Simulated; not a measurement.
## Electron–phonon scattering in P2W (Cmc2_1)

Wanted: the electron–phonon coupling λ, α²F(ω) and the phonon-limited resistivity of P2W (Cmc2_1), on meshes from cheap to dear.

Main program and level: unnamed code; DFT LDA, scalar-relativistic, plane waves, PAW; PAW set soft_1.

Experimental background.

For WP2 (single crystals grown by chemical vapour transport), “Large magnetoresistance in type-II Weyl semimetal WP2” (2017, arxiv:1708.08877) gives, by heat capacity: Sommerfeld coefficient γ (electronic term of C/T at low temperature (paper prints K^-1, C/T …) 1.5 ± 0.05 mJ/(mol K²).

**1. The starting structure**

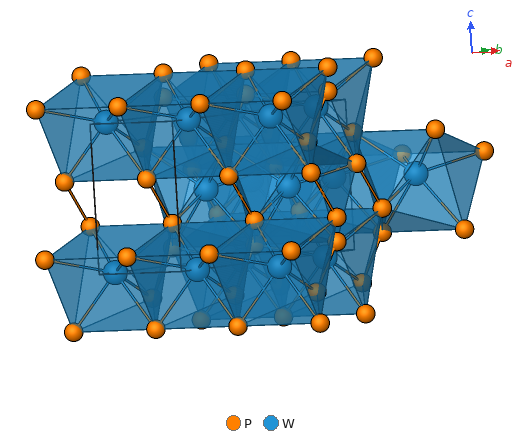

Start, viewed slightly off an axis; phosphorus orange, tungsten blue. 2×1×1 cells are drawn. This picture shows the conventional cell, with its axes. Some periodic images of atoms are drawn too.

Structure file:

```cif
data_structure
_symmetry_space_group_name_H-M 'Cmc2_1'
_symmetry_Int_Tables_number 36
_cell_length_a 3.1649
_cell_length_b 11.1599
_cell_length_c 4.9732
_cell_angle_alpha 90.000
_cell_angle_beta 90.000
_cell_angle_gamma 90.000
_cell_volume 175.65
loop_
_atom_site_label
_atom_site_type_symbol
_atom_site_symmetry_multiplicity
_atom_site_Wyckoff_symbol
_atom_site_fract_x
_atom_site_fract_y
_atom_site_fract_z
_atom_site_occupancy
P1 P 4 a 0.50000 0.92990 0.11670 1
P2 P 4 a 0.50000 0.79800 0.80030 1
W1 W 4 a 0.50000 0.59314 0.00000 1
```

**2. Relaxing cell and atoms**

Lattice constant and positions set the bands and the force constants, so the cell is relaxed first.

input.yaml reads:

```yaml
crystal:
  lattice:
    - [1.58245, -5.57995, 0.0]
    - [1.58245, 5.57995, 0.0]
    - [0.0, 0.0, 4.9732]
  atoms:
    - { symbol: P, position: [0.5701, 0.4299, 0.1167] }
    - { symbol: P, position: [0.4299, 0.5701, 0.6167] }
    - { symbol: P, position: [0.702, 0.298, 0.8003] }
    - { symbol: P, position: [0.298, 0.702, 0.3003] }
    - { symbol: W, position: [0.90686, 0.09314, 0.0] }
    - { symbol: W, position: [0.09314, 0.90686, 0.5] }
kpoints:
  mp_grid: { grid: [8, 8, 6] }
hamiltonian:
  xc: lda
  pseudopotentials: { kind: paw, paw: { folder: soft_1 }, xc_functional: pbe }
scf:
  occupations: { method: gaussian, width: 0.1 }
output:
  forces: true
  stress: true
  eigenvalues: true
relax:
  adjacent_minimum: "off"
  f_tol: 0.005
  max_steps: 80
  cell: { stress_tol: 0.05 }
```

On the command line:

```
$ dft run input.yaml --threads 8 --pin off --max-ram 20480MiB --backend cpu --events-out ev --progress --plain --runs-dir out
```

Numbers of over 12 decimals in the logs are rounded to 6 here.

The program printed:

```text
Engine: dft, aarch64-unknown-linux-gnu
Pseudopotentials: kind: paw
Pseudopotential: P, paw, valence charge 5, recommended cutoff 420 eV (normal), soft_1/P.paw
Pseudopotential: W, paw, valence charge 14, recommended cutoff 420 eV (normal), soft_1/W.paw
Functional definition: SPW92
  exchange = slater_x
  correlation = pw_c
Crystal: 6 atoms, lattice volume = 87.827 Å³
Basis set: ecut = 420 eV, 1735 PW (Γ)
Bands: 30, of which v1, the nominal top of the filled ones, is band 24 counted from 1 (23 counted from 0)
Symmetry: 4 space group operations
Space group: Cmc21 (ITA 36), of the structure as read, at distance tolerance 4.4e-5 Å
k-points: 84 of 384 (time reversal used)
Non-local potential: P, projectors of the file, l = 0: 2, l = 1: 2, l = 2: 1
Non-local potential: W, projectors of the file, l = 0: 3, l = 1: 2, l = 2: 2, l = 3: 1
PAW form: soft (Blöchl's): semilocal exchange-correlation on the pseudo side does not see the compensation charge
PAW frozen core: P, regenerated for the run's functional, and the local potential with it (the file was generated under x = pbe(κ = 0.804, μ = 0.219515), c = pbe(β = 0.066725))
PAW frozen core: W, regenerated for the run's functional, and the local potential with it (the file was generated under x = pbe(κ = 0.804, μ = 0.219515), c = pbe(β = 0.066725))
PAW one-centre angular grid: P, 110 points (default); XC on 64 Gauss nodes
PAW one-centre angular grid: W, 590 points (default); XC on 64 Gauss nodes
Initial density: superposition of atomic densities (chi_scale 0.1, normalization cell, long waves kept (reshape's long-wave potential 0.00 eV rms))
Initial wavefunctions: pseudopotential atomic-orbital guess
Functional: x = slater, c = lda
SCF iter   1: F=—  HF=-23168.825310 eV  |F-HF|=—  |Δ(HF+E_count)|=         —  Δρ=5.02e-2  dr2=1.71e0  ethr=3.10e-3  ⟨swp⟩=6.5  Hψ=12850  notcnv=0
preconditioner: auto → Kerker (q_TF=auto, 2.467 Å⁻¹)  [metal: Δε(μ)=0.021 eV  Ē_g=8.116 eV  σ=0.100 eV  W_gap=0.12  n_scr=22 (ndim 8)  ℏωp=22.4 eV  f_vac=0.000  D(μ)=1.01/eV (n_scr^D=4)]
SCF iter   2: F=—  HF=-23168.420181 eV  |F-HF|=—  |Δ(HF+E_count)|=   4.05e-1  Δρ=2.82e-2  dr2=5.33e-1  ethr=3.10e-3  ⟨swp⟩=2.0  Hψ=3570  notcnv=0  defer=111
SCF iter   3: F=—  HF=-23168.246056 eV  |F-HF|=—  |Δ(HF+E_count)|=   1.74e-1  Δρ=6.29e-3  dr2=3.91e-2  ethr=1.11e-3  ⟨swp⟩=3.0  Hψ=4082  notcnv=0  defer=115
SCF iter   4: F=—  HF=-23168.234544 eV  |F-HF|=—  |Δ(HF+E_count)|=   1.15e-2  Δρ=1.51e-3  dr2=3.24e-3  ethr=8.15e-5  ⟨swp⟩=2.7  Hψ=4034  notcnv=0  defer=115
SCF iter   5: F=—  HF=-23168.233957 eV  |F-HF|=—  |Δ(HF+E_count)|=   5.87e-4  Δρ=2.23e-4  dr2=5.99e-5  ethr=6.74e-6  ⟨swp⟩=2.0  Hψ=3354  notcnv=0  defer=115
SCF iter   6: F=—  HF=-23168.233945 eV  |F-HF|=—  |Δ(HF+E_count)|=   1.17e-5  Δρ=4.81e-5  dr2=2.78e-6  ethr=1.25e-7  ⟨swp⟩=2.0  Hψ=3841  notcnv=0  defer=115
SCF iter   7: F=-23168.233945 eV  HF=-23168.233945 eV  |F-HF|=2.06e-8  |Δ(HF+E_count)|=   4.47e-7  Δρ=8.35e-6  dr2=5.70e-8  ethr=2.08e-10  ⟨swp⟩=9.7  Hψ=13483  notcnv=0
SCF 1 converged in 7 iterations: F = -23168.233945 eV  dr2 = 5.70e-8
  greatest PAW one-centre occupation: 0.999 electrons in one spin orbital (limit 2), on the W atom at site 5 (counted from 0), in its partial waves of l = 0
relax step   1: F+E_penalty+E_count = -23168.23394475 eV  Δ(F+E_penalty+E_count) = +0.000e0 eV  max|allowed force component| = 1.845e-1 eV/Å  Δτ_max = 0.0000 Å  P = -5.218 GPa  Ω = 87.827 Å³  (7 SCF iters, dr2 threshold 1.00e-7 eV, accepted)
Crystal: 6 atoms, lattice volume = 84.442 Å³
Basis set: ecut = 420 eV, 1643 PW (Γ)
Initial density: handed on by an earlier stage of this run
Initial wavefunctions: those handed on with the density
iter 1 solved again at ethr=3.96e-5 eV; its pass at ethr=3.10e-3 eV (dr2=1.90e-2 eV) is discarded
SCF iter   1: F=—  HF=-23168.264423 eV  |F-HF|=—  |Δ(HF+E_count)|=         —  Δρ=3.53e-3  dr2=2.04e-2  ethr=3.96e-5  ⟨swp⟩=1.0  Hψ=13377  notcnv=0
preconditioner: auto → Kerker (q_TF=auto, 2.483 Å⁻¹)  [metal: Δε(μ)=0.026 eV  Ē_g=8.196 eV  σ=0.100 eV  W_gap=0.15  n_scr=22 (ndim 8)  ℏωp=22.9 eV  f_vac=0.000  D(μ)=1.11/eV (n_scr^D=4)]
SCF iter   2: F=—  HF=-23168.260938 eV  |F-HF|=—  |Δ(HF+E_count)|=   3.48e-3  Δρ=1.86e-3  dr2=4.66e-3  ethr=3.96e-5  ⟨swp⟩=1.6  Hψ=2806  notcnv=0
SCF iter   3: F=—  HF=-23168.259688 eV  |F-HF|=—  |Δ(HF+E_count)|=   1.25e-3  Δρ=5.58e-4  dr2=5.30e-4  ethr=9.70e-6  ⟨swp⟩=2.1  Hψ=3836  notcnv=0
SCF iter   4: F=—  HF=-23168.259550 eV  |F-HF|=—  |Δ(HF+E_count)|=   1.38e-4  Δρ=1.34e-4  dr2=1.72e-5  ethr=1.10e-6  ⟨swp⟩=2.1  Hψ=3477  notcnv=0
SCF iter   5: F=-23168.259546 eV  HF=-23168.259547 eV  |F-HF|=2.40e-7  |Δ(HF+E_count)|=   3.34e-6  Δρ=2.26e-5  dr2=5.25e-7  ethr=1.25e-9  ⟨swp⟩=5.2  Hψ=12540  notcnv=0
SCF 2 converged in 5 iterations: F = -23168.259546 eV  dr2 = 5.25e-7
relax step   2: F+E_penalty+E_count = -23168.25954633 eV  Δ(F+E_penalty+E_count) = -2.560e-2 eV  max|allowed force component| = 1.250e-1 eV/Å  Δτ_max = 0.0250 Å  P = +2.827 GPa  Ω = 84.442 Å³  energy of the carried Pulay correction = +8.625e-4 eV  (5 SCF iters, dr2 threshold 6.00e-7 eV, accepted)
Crystal: 6 atoms, lattice volume = 85.692 Å³
Basis set: ecut = 420 eV, 1683 PW (Γ)
iter 1 solved again at ethr=8.83e-6 eV; its pass at ethr=3.10e-3 eV (dr2=4.24e-3 eV) is discarded
SCF iter   1: F=—  HF=-23168.273661 eV  |F-HF|=—  |Δ(HF+E_count)|=         —  Δρ=1.79e-3  dr2=4.35e-3  ethr=8.83e-6  ⟨swp⟩=2.2  Hψ=12952  notcnv=0
preconditioner: auto → Kerker (q_TF=auto, 2.477 Å⁻¹)  [metal: Δε(μ)=0.028 eV  Ē_g=8.121 eV  σ=0.100 eV  W_gap=0.16  n_scr=22 (ndim 8)  ℏωp=22.7 eV  f_vac=0.000  D(μ)=1.04/eV (n_scr^D=4)]
SCF iter   2: F=—  HF=-23168.272910 eV  |F-HF|=—  |Δ(HF+E_count)|=   7.51e-4  Δρ=9.69e-4  dr2=1.03e-3  ethr=8.83e-6  ⟨swp⟩=1.3  Hψ=2614  notcnv=0
SCF iter   3: F=—  HF=-23168.272624 eV  |F-HF|=—  |Δ(HF+E_count)|=   2.86e-4  Δρ=2.64e-4  dr2=1.29e-4  ethr=2.15e-6  ⟨swp⟩=2.1  Hψ=3845  notcnv=0
SCF iter   4: F=—  HF=-23168.272597 eV  |F-HF|=—  |Δ(HF+E_count)|=   2.71e-5  Δρ=7.10e-5  dr2=5.20e-6  ethr=2.69e-7  ⟨swp⟩=2.2  Hψ=3435  notcnv=0
SCF iter   5: F=-23168.272596 eV  HF=-23168.272596 eV  |F-HF|=8.77e-8  |Δ(HF+E_count)|=   1.13e-6  Δρ=1.19e-5  dr2=1.71e-7  ethr=1.25e-9  ⟨swp⟩=6.7  Hψ=11196  notcnv=0
SCF 3 converged in 5 iterations: F = -23168.272596 eV  dr2 = 1.71e-7
relax step   3: F+E_penalty+E_count = -23168.27259553 eV  Δ(F+E_penalty+E_count) = -1.305e-2 eV  max|allowed force component| = 2.552e-2 eV/Å  Δτ_max = 0.0148 Å  P = -0.083 GPa  Ω = 85.692 Å³  energy of the carried Pulay correction = +5.401e-4 eV  (5 SCF iters, dr2 threshold 6.00e-7 eV, accepted)
[...]
relax step   4: F+E_penalty+E_count = -23168.27275904 eV  Δ(F+E_penalty+E_count) = -1.635e-4 eV  max|allowed force component| = 9.922e-3 eV/Å  Δτ_max = 0.0019 Å  P = -0.045 GPa  Ω = 85.655 Å³  energy of the carried Pulay correction = +5.496e-4 eV  (4 SCF iters, dr2 threshold 1.58e-7 eV, accepted)
[...]
relax step   5: F+E_penalty+E_count = -23168.27277766 eV  Δ(F+E_penalty+E_count) = -1.862e-5 eV  max|allowed force component| = 5.774e-3 eV/Å  Δτ_max = 0.0002 Å  P = -0.010 GPa  Ω = 85.642 Å³  energy of the carried Pulay correction = +5.528e-4 eV  (3 SCF iters, dr2 threshold 3.23e-8 eV, accepted)
[...]
relax step   6: F+E_penalty+E_count = -23168.27278189 eV  Δ(F+E_penalty+E_count) = -4.226e-6 eV  max|allowed force component| = 2.179e-3 eV/Å  Δτ_max = 0.0003 Å  P = +0.008 GPa  Ω = 85.637 Å³  energy of the carried Pulay correction = +5.542e-4 eV  (4 SCF iters, dr2 threshold 2.08e-9 eV, accepted)
Initial wavefunctions: pseudopotential atomic-orbital guess (no wavefunctions were taken with the density)
iter 1 solved again at ethr=8.42e-8 eV; its pass at ethr=3.10e-3 eV (dr2=4.04e-5 eV) is discarded
SCF iter   1: F=—  HF=-23168.272269 eV  |F-HF|=—  |Δ(HF+E_count)|=         —  Δρ=3.23e-5  dr2=1.11e-7  ethr=8.42e-8  ⟨swp⟩=3.2  Hψ=19460  notcnv=0
SCF iter   2: F=—  HF=-23168.272267 eV  |F-HF|=—  |Δ(HF+E_count)|=   1.98e-6  Δρ=1.70e-5  dr2=3.02e-8  ethr=2.30e-10  ⟨swp⟩=2.0  Hψ=3728  notcnv=0
SCF iter   3: F=—  HF=-23168.272267 eV  |F-HF|=—  |Δ(HF+E_count)|=   1.72e-8  Δρ=6.01e-7  dr2=1.46e-10  ethr=6.30e-11  ⟨swp⟩=2.3  Hψ=3538  notcnv=0
SCF iter   4: F=-23168.272267 eV  HF=-23168.272267 eV  |F-HF|=1.09e-11  |Δ(HF+E_count)|=  3.64e-11  Δρ=1.91e-7  dr2=1.95e-11  ethr=1.00e-12  ⟨swp⟩=6.0  Hψ=10226  notcnv=0
SCF 7 converged in 4 iterations: F = -23168.272267 eV  dr2 = 1.95e-11
relax step   7: F+E_penalty+E_count = -23168.27226698 eV  Δ(F+E_penalty+E_count) = +5.149e-4 eV  max|allowed force component| = 2.186e-3 eV/Å  Δτ_max = 0.0000 Å  P = +0.002 GPa  Ω = 85.637 Å³  stress off target by 4.92e-3 GPa  SCF on the basis re-selected at this cell (its energy is not comparable with the rows above)  (4 SCF iters)
basis re-selected at this cell: Δ(F+E_penalty+E_count) = +5.149e-4 eV, ΔP = -0.006 GPa vs the last step (what re-selecting the basis moved, of the pressure what is left beyond the Pulay correction that the steps carried, after the strain that the cell walked since its last selection, with what the two solves' SCF thresholds leave and, on support functions, any second-order correction that the steps lacked; it is no m [...]
SCF converged after 4 iterations
Free energy (F): -23168.272267 eV
Harris-Foulkes:  -23168.272267 eV  (|F-HF|=1.09e-11)
Internal energy: -23168.267034 eV  (E = F + TS)
E sigma→0 (E₀):  -23168.269651 eV
Entropy (-TS):   -0.005233 eV (-0.872 meV/atom)
Fermi energy:    15.585671 eV
--- Per-component energies (eV) ---
  E_band       = -191.561318
  E_kinetic    = 1140.266451
  E_local      = -1963.276782  (includes V_loc(G=0)·N_el)
  E_nonlocal   = 93.764713
  E_hartree    = 812.788329
  E_xc         = -829.621145
  E_vxc        = -720.003066  (∫ρ·V_xc dr)
  E_paw        = -18766.268500  (= ΣΔE_a)
  E_vpaw       = -367.889643  (= ΣTr[D̂ρ^β])
  E_aug_tail   = 0.000303  (compensation charges beyond the density's cutoff)
  E_ewald      = -3656.956309
  E_core_change = 1.035905  (= ΣΔE_core)
  E_smearing   = -0.005233  (= −TS)
  E_closure    = -0.000000  (closes the sum)
  Σ components = -23168.272267   (vs F -23168.272267, Δ=0.00e0)
--- Forces (eV/Å), atoms counted from 1 ---
  atom   1  P     -0.00000000     0.00052465     0.00121378
  atom   2  P      0.00000000    -0.00052465     0.00121378
  atom   3  P     -0.00000000    -0.00154296    -0.00218667
  atom   4  P      0.00000000     0.00154296    -0.00218667
  atom   5  W      0.00000000    -0.00092941     0.00097237
  atom   6  W      0.00000000     0.00092941     0.00097237
  max |Σ_I F_I| component: 1.04e-6 eV/Å
--- Stress (GPa, compression-positive) ---
       -0.000465      -0.000000      -0.000000
       -0.000000       0.004916       0.000000
       -0.000000       0.000000       0.002161
  P = ⅓ Tr σ = 0.0022 GPa (0.022 kbar)
--- Band table (eV; the first three rows and the last of 84) ---
  k-point 0: bands = [... 20 lower, 13.4139, 14.0265, 14.3406, 14.6932, 15.8986, 16.9606, 16.9818, 17.6510, ... 2 higher]
  k-point 1: bands = [... 20 lower, 13.9795, 14.0886, 14.3034, 15.0201, 16.0460, 16.9679, 17.1065, 17.9453, ... 2 higher]
  k-point 2: bands = [... 20 lower, 14.2822, 14.3659, 14.7836, 15.4622, 16.3500, 16.8307, 17.3751, 17.9786, ... 2 higher]
  k-point 83: bands = [... 20 lower, 13.8181, 13.8181, 14.4296, 14.4296, 16.6365, 16.6365, 18.4487, 18.4487, ... 2 higher]
--- Relaxed structure (6 steps of the walk, 6 accepted, 1 SCFs on fresh bases) ---
  F+E_penalty+E_count = -23168.27226698 eV   max|allowed force component| = 2.186e-3 eV/Å   (the final SCF, on the basis selected at the relaxed cell)
  cell:  # Å, volume = 85.6369 Å³
    - [1.568216, -5.537476, -4.619746230856763e-18]
    - [1.568216, 5.537476, -4.619746230856763e-18]
    - [-1.4518576862015766e-17, 0, 4.930751]
  atoms:
    - { symbol: P, position: [0.570020, 0.429980, 0.117518] }
    - { symbol: P, position: [0.429980, 0.570020, 0.617518] }
    - { symbol: P, position: [0.702871, 0.297129, 0.799357] }
    - { symbol: P, position: [0.297129, 0.702871, 0.299357] }
    - { symbol: W, position: [0.906850, 0.093150, 0.000125027] }
    - { symbol: W, position: [0.093150, 0.906850, 0.500125] }
```

It took 15 s on 8 threads of Arm Neoverse V2, shared host; peak memory 0.55 GiB; 1.9 min of CPU time.

Step by step:

```
step  energy less that of the first step (eV)  largest force component (eV/Å)  pressure (GPa)  volume (Å³)
   1                                   0.0000                          0.1845           -5.22        87.83
   2                                  -0.0256                          0.1250            2.83        84.44
   3                                  -0.0387                          0.0255           -0.08        85.69
   4                                  -0.0388                          0.0099           -0.05        85.65
   5                                  -0.0388                          0.0058           -0.01        85.64
   6                                  -0.0388                          0.0022            0.01        85.64
  7*                                  -0.0383                          0.0022            0.00        85.64
```

Relaxation steps marked * repeat the geometry before them on a plane-wave basis chosen anew for their cell, so energy and pressure can jump there.

Forces are held to the 4 operations that the run works with; a distortion that breaks them can't arise in this run.

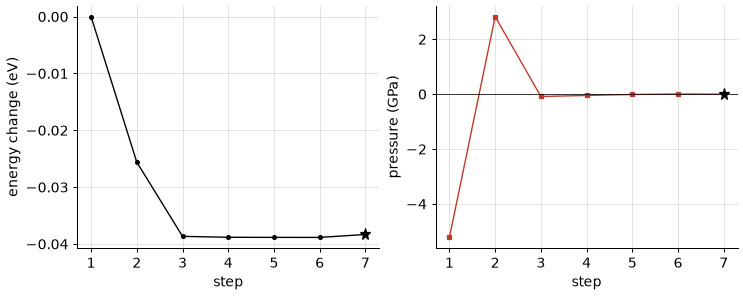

Energy and pressure along the relaxation. Stars mark steps on a basis chosen anew.

```
conventional cell, symmetrised  before   after  change
                         a (Å)   3.165   3.136  -0.9 %
                         b (Å)  11.160  11.075  -0.8 %
                         c (Å)   4.973   4.931  -0.9 %
              volume (Å³/atom)   14.64   14.27  -2.5 %
```

The atoms that moved most (Å, as changes of fractional coordinates times the final cell):

```
atom     dx      dy      dz  length
  P4  0.000   0.010  -0.005   0.011
  P3  0.000  -0.010  -0.005   0.011
```

The relaxed structure:

```cif
data_structure
_symmetry_space_group_name_H-M 'P 1'
_symmetry_Int_Tables_number 1
_cell_length_a 5.7553
_cell_length_b 5.7553
_cell_length_c 4.9308
_cell_angle_alpha 90.000
_cell_angle_beta 90.000
_cell_angle_gamma 148.376
_cell_volume 85.64
loop_
_atom_site_label
_atom_site_type_symbol
_atom_site_fract_x
_atom_site_fract_y
_atom_site_fract_z
_atom_site_occupancy
P1 P 0.57002 0.42998 0.11752 1
P2 P 0.42998 0.57002 0.61752 1
P3 P 0.70287 0.29713 0.79936 1
P4 P 0.29713 0.70287 0.29936 1
W5 W 0.90685 0.09315 0.00013 1
W6 W 0.09315 0.90685 0.50013 1
```

This step gave:

```yaml
pressure: 0.002204 GPa
volume_per_atom: 14.27 Å³/atom
metallic_on_mesh: yes
gap_on_the_k_mesh: 0 eV
```

The largest force is now 0.0022 eV/Å and the largest stress component 0.0049 GPa.

**3. Relaxing tightly for phonons**

Phonons are second derivatives about the minimum, so the remaining forces must be small: the thresholds are tightened.

input.yaml reads:

```yaml
crystal:
  lattice:
    - [1.5682164105, -5.5374763598, 0.0]
    - [1.5682164105, 5.5374763598, 0.0]
    - [0.0, 0.0, 4.930751068]
  atoms:
    - { symbol: P, position: [0.5700200945, 0.4299799055, 0.1175180757] }
    - { symbol: P, position: [0.4299799055, 0.5700200945, 0.6175180757] }
    - { symbol: P, position: [0.7028708205, 0.2971291795, 0.7993568969] }
    - { symbol: P, position: [0.2971291795, 0.7028708205, 0.2993568969] }
    - { symbol: W, position: [0.906850084, 0.093149916, 0.0001250274] }
    - { symbol: W, position: [0.093149916, 0.906850084, 0.5001250274] }
kpoints:
  mp_grid: { grid: [10, 10, 6] }
hamiltonian:
  xc: lda
  pseudopotentials: { kind: paw, paw: { folder: soft_1 }, xc_functional: pbe }
scf:
  occupations: { method: methfessel_paxton, width: 0.2 }
output:
  forces: true
  stress: true
  eigenvalues: true
relax:
  adjacent_minimum: "off"
  f_tol: 0.001
  max_steps: 60
  cell: { stress_tol: 0.01 }
```

The program printed:

```text
[the first part of the log is left out]
  E_closure    = 0.000000  (closes the sum)
  Σ components = -23168.266116   (vs F -23168.266116, Δ=0.00e0)
--- Forces (eV/Å), atoms counted from 1 ---
  atom   1  P      0.00000000     0.00007465     0.00014299
  atom   2  P      0.00000000    -0.00007465     0.00014299
  atom   3  P      0.00000000    -0.00023044     0.00012438
  atom   4  P      0.00000000     0.00023044     0.00012438
  atom   5  W     -0.00000000    -0.00014887    -0.00026731
[...]
--- Relaxed structure (5 steps of the walk, 4 accepted, 1 SCFs on fresh bases) ---
[...]
cell:  # Å, volume = 85.6150 Å³
    - [1.567129, -5.541147, 0.0]
    - [1.567129, 5.541147, 0.0]
    - [0.0, 0.0, 4.929645]
  atoms:
    - { symbol: P, position: [0.570030, 0.429970, 0.117515] }
    - { symbol: P, position: [0.429970, 0.570030, 0.617515] }
    - { symbol: P, position: [0.702921, 0.297079, 0.799366] }
    - { symbol: P, position: [0.297079, 0.702921, 0.299366] }
    - { symbol: W, position: [0.906722, 0.093278, 0.000119209] }
    - { symbol: W, position: [0.093278, 0.906722, 0.500119] }
[key lines of the parts left out:]
P = ⅓ Tr σ = -0.0025 GPa (-0.025 kbar)
```

Elapsed: 19 s, on 8 threads; peak memory 0.62 GiB; 2.4 min of CPU time.

Little changed from the start: no atom moved by 0.005 Å and no cell edge by 0.1 %.

Numbers from this step:

```
pressure : -0.002477 GPa
```

The largest force is now 2.7e-4 eV/Å and the largest stress component 0.0038 GPa, small enough for phonons.

[end of part 1 of 3]

[Logs are printed without paths, hosts, clocks, repeated set-up lines and the standing remarks that a program may print on its own settings, such as how far it seeks lower states.]

[Hosts, paths, dates, database ids (printed as entryN), source tags and the programs' standing remarks are cut or masked in the printed files.]
